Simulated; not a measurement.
# BH₂ (doublet): correlated methods under varied settings at a displaced geometry (v1)

Aim: run BH₂ (doublet) at one geometry under a spread of methods and options, and see what each costs and gives.

Program: an electronic-structure code, Gaussian basis. Level of theory: the settings change from run to run. These are calculated values, not measurements.

24 further runs of the same task are left out: 5 for a known fault of the program, 8 that didn't finish, 11 set aside as unsound or not needed.

## 1. The geometry

The geometry is a PBE0/def2-TZVP stationary point (not a proven minimum) with its atoms shifted at random (size 0.040 Å).

3 atoms, charge 0, spin multiplicity 2.

Atoms are counted from 1 here; the program's logs count them from 0.

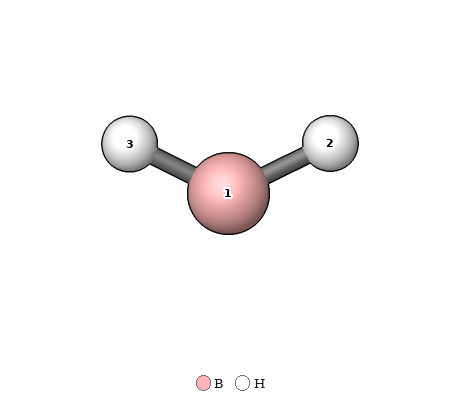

The geometry (boron pink, hydrogen white); atoms are numbered from 1 in the order of the file.

## 2. NEVPT4(SD)(3,3)/def2-mTZVP

in.yaml

```yaml
crystal:
  periodic: [false, false, false]
  atoms:
    - {symbol: B, position_ang: [-0.003638, -0.082130, 0.005101]}
    - {symbol: H, position_ang: [-0.004471, 0.410801, -1.083060]}
    - {symbol: H, position_ang: [0.043493, 0.470111, 1.028343]}
basis:
  gaussian: {orbitals: def2-mTZVP, fitting: {mean_field: def2-universal-jkfit}}
magnetization: {spin_polarized: false, initial_magnetization: 1}
correlation: {method: fic_nevpt4_sd, electrons: all, active_space: {window: {electrons: 3, orbitals: 3}}}
scf: {lower_state_search: off}
```

The run is started by

```console
dft run in.yaml --threads 1 --pin off --events-out ev --progress --plain --max-ram 2393MiB
```

The log of the run:

```text
Functional definition: HF
  name "HF"
  cite "Fock, Z. Phys. 61, 126 (1930) doi:10.1007/BF01340294"
  parent pbe
  exchange = exact_x
  correlation = 0
these checks for a lower state are left out or cut short: stability, starts, cluster_reference, orbital_swaps, neighbouring_geometries, increment
111 factors; integrals over basis functions are off by at most 4.2e-1 eV
mean field evaluation 1: about -700.1349 eV, gradient 8.8e0 eV
mean field evaluation 2: about -700.7701 eV, gradient 2.7e0 eV
mean field evaluation 4: about -700.8278 eV, gradient 9.8e-2 eV
mean field -700.82786964 eV, -25.7549491710 hartree, gradient 1.4e-6 eV, S^2 0.750000; 0 other end points of the search recorded, 0 dependent functions left out
reference -700.82786964 eV, -25.7549491710 hartree; 4, 3 occupied and 21, 22 virtual orbitals, 111 factors
state -700.96571628 eV, -25.7600149417 hartree
state -700.96571628 eV, -25.7600149417 hartree; corrected -703.22707209 eV, -25.8431182350 hartree
Total energy: -703.22707209 eV, -25.8431182350 hartree
Checks for a lower state left out: stability, starts, cluster_reference, orbital_swaps, neighbouring_geometries, increment
```

Wall time 0.24 s (1 thread of Arm Neoverse V2, shared host).

From the report: 4 determinants; active occupations 1.99, 1.00, 0.01.

## 3. CCSD on UHF/cc-pVDZ

in.yaml

```yaml
crystal:
  periodic: [false, false, false]
  atoms:
    - {symbol: B, position_ang: [-0.003638, -0.082130, 0.005101]}
    - {symbol: H, position_ang: [-0.004471, 0.410801, -1.083060]}
    - {symbol: H, position_ang: [0.043493, 0.470111, 1.028343]}
basis:
  gaussian: {orbitals: cc-pVDZ}
magnetization: {spin_polarized: true, initial_magnetization: 1}
correlation: {method: ccsd, electrons: outside_noble_gas}
accuracy: high
scf: {lower_state_search: off}
```

Same command.

The log of the run, cut to the lines that bear on the results:

```text
Functional definition: HF
  name "HF"
  cite "Fock, Z. Phys. 61, 126 (1930) doi:10.1007/BF01340294"
  parent pbe
[...]
464 factors; integrals over basis functions are off by at most 2.5e-9 eV
[...]
mean field -700.76147051 eV, -25.7525090482 hartree, gradient 2.8e-8 eV, S^2 0.753028; 0 other end points of the search recorded, 0 dependent functions left out
1 core orbitals not correlated: weight in the atoms' cores, before any rotation towards them, 1.000 or more for the frozen orbitals, at most 0.000 for the correlated occupied ones
reference -700.76147051 eV, -25.7525090482 hartree; 3, 2 occupied and 20, 21 virtual orbitals, 464 factors
second order -1.80108932 eV of doubles, -0.00000000 eV of singles
cycle   1  -2.19156254 eV  change   -3.9e-1 eV  update   4.2e-2
[...]
cycle  20  -2.33733453 eV  change  -9.9e-11 eV  update  2.2e-10
Total energy: -703.09880504 eV, -25.8384045078 hartree
Checks for a lower state left out: stability, starts, cluster_reference, orbital_swaps, neighbouring_geometries, increment
```

Wall time 0.24 s (1 thread of Arm Neoverse V2, shared host).

From the report: ⟨S²⟩ of the determinant 0.753 (pure doublet: 0.75); correlation -2.3373 eV; T1 0.008; largest double amplitude 0.05.

## 4. FCI/STO-3G

in.yaml

```yaml
crystal:
  periodic: [false, false, false]
  atoms:
    - {symbol: B, position_ang: [-0.003638, -0.082130, 0.005101]}
    - {symbol: H, position_ang: [-0.004471, 0.410801, -1.083060]}
    - {symbol: H, position_ang: [0.043493, 0.470111, 1.028343]}
basis:
  gaussian: {orbitals: STO-3G}
magnetization: {spin_polarized: false, initial_magnetization: 1}
correlation: {method: fci, electrons: valence}
accuracy: high
scf: {lower_state_search: off}
output: {forces: true}
```

Launched as before.

The log of the run, cut to the lines that bear on the results:

```text
Functional definition: HF
  name "HF"
  cite "Fock, Z. Phys. 61, 126 (1930) doi:10.1007/BF01340294"
  parent pbe
[...]
92 factors; integrals over basis functions are off by at most 5.0e-9 eV
[...]
mean field -691.41100347 eV, -25.4088857222 hartree, gradient 3.1e-8 eV, S^2 0.750000; 0 other end points of the search recorded, 0 dependent functions left out
1 core orbitals not correlated: weight in the atoms' cores, before any rotation towards them, 1.000 or more for the frozen orbitals, at most 0.000 for the correlated occupied ones
reference -691.41100347 eV, -25.4088857222 hartree; 3, 2 occupied and 3, 4 virtual orbitals, 92 factors
state -692.42705668 eV, -25.4462249889 hartree
[...]
Total energy: -692.42705668 eV, -25.4462249889 hartree
Atom 0 at    -0.003638    -0.082130     0.005101 Å, force    -0.044264    -0.567150    -0.857744 eV/Å
Atom 1 at    -0.004471     0.410801    -1.083060 Å, force     0.010502     0.060649     0.360861 eV/Å
Atom 2 at     0.043493     0.470111     1.028343 Å, force     0.033762     0.506502     0.496883 eV/Å
Dipole moment:    -0.001033    -0.024150     0.003237 e Å
Checks for a lower state left out: starts, cluster_reference, orbital_swaps, neighbouring_geometries, increment
```

Wall time 0.06 s (1 thread of Arm Neoverse V2, shared host).

From the report: 150 determinants, symmetry A'.

## 5. CCSDT/def2-mTZVP

in.yaml

```yaml
crystal:
  periodic: [false, false, false]
  atoms:
    - {symbol: B, position_ang: [-0.003638, -0.082130, 0.005101]}
    - {symbol: H, position_ang: [-0.004471, 0.410801, -1.083060]}
    - {symbol: H, position_ang: [0.043493, 0.470111, 1.028343]}
basis:
  gaussian: {orbitals: def2-mTZVP}
magnetization: {spin_polarized: false, initial_magnetization: 1}
hamiltonian: {xc: {name: r2SCAN}}
correlation: {method: ccsdt, electrons: outside_noble_gas}
scf: {omitted_lower_state_checks: [cluster_reference]}
```

Launched as before.

The log of the run, cut to the lines that bear on the results:

```text
Functional definition: r2SCAN
  name "r2SCAN"
  cite "Furness, Kaplan, Ning, Perdew & Sun, J. Phys. Chem. Lett. 11, 8208 (2020) doi:10.1021/acs.jpclett.0c02405"
  cite "Furness, Kaplan, Ning, Perdew & Sun, J. Phys. Chem. Lett. 11, 9248 (2020) doi:10.1021/acs.jpclett.0c03077"
  parent r2scan
[...]
418 factors; integrals over basis functions are off by at most 2.1e-7 eV
[...]
mean field -705.09903396 eV, -25.9119115646 hartree, gradient 3.4e-7 eV, S^2 0.750000; 2 other end points of the search recorded, 0 dependent functions left out
1 core orbitals not correlated: weight in the atoms' cores, before any rotation towards them, 1.000 or more for the frozen orbitals, at most 0.000 for the correlated occupied ones
reference -700.76440267 eV, -25.7526168030 hartree; 3, 2 occupied and 21, 22 virtual orbitals, 418 factors
second order -1.55733894 eV of doubles, -0.05689202 eV of singles
cycle   1  -1.89221261 eV  change   -2.8e-1 eV  update   4.0e-2
[...]
cycle  12  -2.05045520 eV  change    2.5e-7 eV  update   4.5e-7
Total energy: -702.81485787 eV, -25.8279696418 hartree
Checks for a lower state left out: cluster_reference
```

It took 1.5 s on 1 thread of Arm Neoverse V2, shared host.

From the report: correlation -2.0505 eV; T1 0.010; largest double amplitude 0.04. The orbitals are Kohn-Sham ones, so correlation energy and T1 don't compare with those on Hartree-Fock orbitals.

## 6. CCSDT(Q)/B on ROHF/aug-cc-pVDZ

in.yaml

```yaml
crystal:
  periodic: [false, false, false]
  atoms:
    - {symbol: B, position_ang: [-0.003638, -0.082130, 0.005101]}
    - {symbol: H, position_ang: [-0.004471, 0.410801, -1.083060]}
    - {symbol: H, position_ang: [0.043493, 0.470111, 1.028343]}
basis:
  gaussian: {orbitals: aug-cc-pVDZ}
magnetization: {spin_polarized: false, initial_magnetization: 1}
correlation: {method: ccsdt_q_b, electrons: valence}
scf: {lower_state_search: off}
output: {forces: true}
```

Launched as before.

The log of the run:

```text
Functional definition: HF
  name "HF"
  cite "Fock, Z. Phys. 61, 126 (1930) doi:10.1007/BF01340294"
  parent pbe
  exchange = exact_x
  correlation = 0
these checks for a lower state are left out or cut short: starts, cluster_reference, orbital_swaps, neighbouring_geometries, increment
658 factors; integrals over basis functions are off by at most 1.3e-7 eV
mean field evaluation 1: about -700.0534 eV, gradient 8.6e0 eV
mean field evaluation 2: about -700.0525 eV, gradient 8.5e0 eV
mean field evaluation 4: about -700.7417 eV, gradient 5.0e-1 eV
mean field evaluation 8: about -700.7472 eV, gradient 1.4e-3 eV
mean field -700.74723516 eV, -25.7519859087 hartree, gradient 1.9e-6 eV, S^2 0.750000; 0 other end points of the search recorded, 0 dependent functions left out
1 core orbitals not correlated: weight in the atoms' cores, before any rotation towards them, 1.000 or more for the frozen orbitals, at most 0.000 for the correlated occupied ones
reference -700.74723516 eV, -25.7519859087 hartree; 3, 2 occupied and 37, 38 virtual orbitals, 658 factors
second order -1.87460424 eV of doubles, -0.02270027 eV of singles
cycle   1  -2.29503560 eV  change   -4.0e-1 eV  update   4.6e-2
cycle   2  -2.48080535 eV  change   -1.9e-1 eV  update   1.9e-2
cycle   3  -2.49143321 eV  change   -1.1e-2 eV  update   5.8e-3
cycle   4  -2.49347508 eV  change   -2.0e-3 eV  update   2.1e-3
cycle   5  -2.49281457 eV  change    6.6e-4 eV  update   8.0e-4
cycle   6  -2.49279530 eV  change    1.9e-5 eV  update   2.6e-4
cycle   7  -2.49296918 eV  change   -1.7e-4 eV  update   1.0e-4
cycle   8  -2.49299106 eV  change   -2.2e-5 eV  update   3.8e-5
cycle   9  -2.49296805 eV  change    2.3e-5 eV  update   1.5e-5
cycle  10  -2.49296567 eV  change    2.4e-6 eV  update   6.3e-6
cycle  11  -2.49296777 eV  change   -2.1e-6 eV  update   2.5e-6
cycle  12  -2.49296822 eV  change   -4.5e-7 eV  update   9.8e-7
cycle  13  -2.49296821 eV  change    1.7e-8 eV  update   5.0e-7
perturbative correction -0.00053405 eV, -0.0000196260 hartree
the calculation of the forces begins
Total energy: -703.24073742 eV, -25.8436204266 hartree
Atom 0 at    -0.003638    -0.082130     0.005101 Å, force    -0.039671    -0.524237    -0.734839 eV/Å
Atom 1 at    -0.004471     0.410801    -1.083060 Å, force    -0.003394     0.054174    -0.273639 eV/Å
Atom 2 at     0.043493     0.470111     1.028343 Å, force     0.043065     0.470063     1.008479 eV/Å
Dipole moment:     0.004553     0.098266     0.003234 e Å
Checks for a lower state left out: starts, cluster_reference, orbital_swaps, neighbouring_geometries, increment
```

It took 31 s on 1 thread of Arm Neoverse V2, shared host; peak memory 0.79 GiB.

From the report: correlation -2.4935 eV; T1 0.015; largest double amplitude 0.03.

## 7. All runs side by side

```
                                level         correlated  functions  energy (eV)    time
           NEVPT4(SD)(3,3)/def2-mTZVP                all         25    -703.2271  0.24 s
                  CCSD on UHF/cc-pVDZ  outside noble gas         24    -703.0988  0.24 s
                           FCI/STO-3G            valence          7    -692.4271  0.06 s
CCSDT/def2-mTZVP (on r2SCAN orbitals)  outside noble gas         25    -702.8149   1.5 s
       CCSDT(Q)/B on ROHF/aug-cc-pVDZ            valence         41    -703.2407    31 s
```

## 8. Summary of results

| quantity | value |
| --- | --- |
| runs | 5 |
| quickest | FCI/STO-3G, 0.06 s |
| slowest | CCSDT(Q)/B on ROHF/aug-cc-pVDZ, 31 s |

**Reading.** Total energies in different bases, with other cores or another treatment of relativity can't be set against each other. CCSDT(Q)/B on ROHF/aug-cc-pVDZ took 517 times as long as FCI/STO-3G; the jobs differ in more than the method.
